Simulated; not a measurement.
# What the image correction does: F_i in MgF₂

An F interstitial, placed in a void with 4 neighbours (F_i) in MgF₂ (P4₂/mnm), in a supercell of 72 atoms. The total energies were computed with PBEsol. The same total energies are turned into formation energies twice: with the image charges screened by the host's static dielectric constant, and with no image correction.

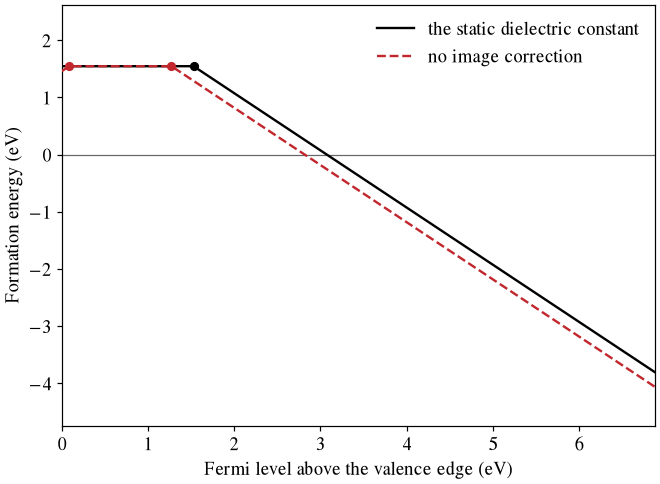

| charge state | static dielectric constant (eV) | no image correction (eV) | difference (eV) |
| --- | --- | --- | --- |
| +1 | 1.72 | 1.46 | −0.26 |
| 0 | 1.55 | 1.55 | 0.00 |
| −1 | 3.08 | 2.82 | −0.26 |

A very large dielectric constant was given, which removes the image correction; the state +1 shifts down by 0.26 eV, while the neutral one stays. The lowest states through the gap then read +1 → 0 → −1 in place of 0 → −1. Energies are for the Fermi level at the valence edge, with pure elements as references.

Measured cost of this study's runs, whether or not they are used above, all on 4 threads of Arm Neoverse V1, shared host:

| run | level | formula | atoms | charge | k-mesh | cutoff | runs | wall time |
| --- | --- | --- | --- | --- | --- | --- | --- | --- |
| relaxation of atoms | PBEsol | Mg24F49 | 73 | -1 | 1×1×1 | 420 eV | 1 | 2.6 min |
| relaxation of atoms | PBEsol, spin-polarised | Mg24F49 | 73 | 0 | 1×1×1 | 420 eV | 1 | 5.8 min |
| relaxation of atoms | PBEsol | Mg24F49 | 73 | +1 | 1×1×1 | 420 eV | 1 | 3.9 min |
| relaxation of atoms | PBEsol, spin-polarised | Mg24F49 | 73 | +1 | 1×1×1 | 420 eV | 1 | 11 min |
| relaxation of atoms | PBEsol | MgF2 | 18 | 0 | 2×2×1 | 420 eV | 1 | 2.2 s |
| SCF and bands | PBEsol | MgF2 | 6 | 0 | 6×6×9 | 420 eV | 2 | 3.2 to 3.3 s each |
| SCF, from a saved state | PBEsol | Mg24F49 | 73 | -1 | 2×2×2 | 420 eV | 1 | 84 s |
| SCF, from a saved state | PBEsol, spin-polarised | Mg24F49 | 73 | 0 | 2×2×2 | 420 eV | 3 | 3.8 to 5.1 min each |
| SCF and fields at the nuclei, from a saved state | PBEsol, spin-polarised | Mg24F49 | 73 | 0 | 2×2×2 | 420 eV | 1 | 2.8 min |
| SCF, from a saved state | PBEsol | Mg24F49 | 73 | +1 | 2×2×2 | 420 eV | 1 | 89 s |
| SCF and fields at the nuclei, from a saved state | PBEsol, spin-polarised | Mg24F49 | 73 | +1 | 2×2×2 | 420 eV | 1 | 4.4 min |
| SCF | PBEsol | MgF2 | 18 | 0 | 4×4×2 | 420 eV | 1 | 1.7 s |
| place-levels (post-processing) | PBEsol | Mg24F49 | 73 | 0 | – | – | 1 | 0.53 s |
| place-levels (post-processing) (altered settings) | PBEsol | Mg24F49 | 73 | 0 | – | – | 1 | 0.52 s |

Each time is that of one step. Some steps read the files of earlier runs, which need not all be listed here.
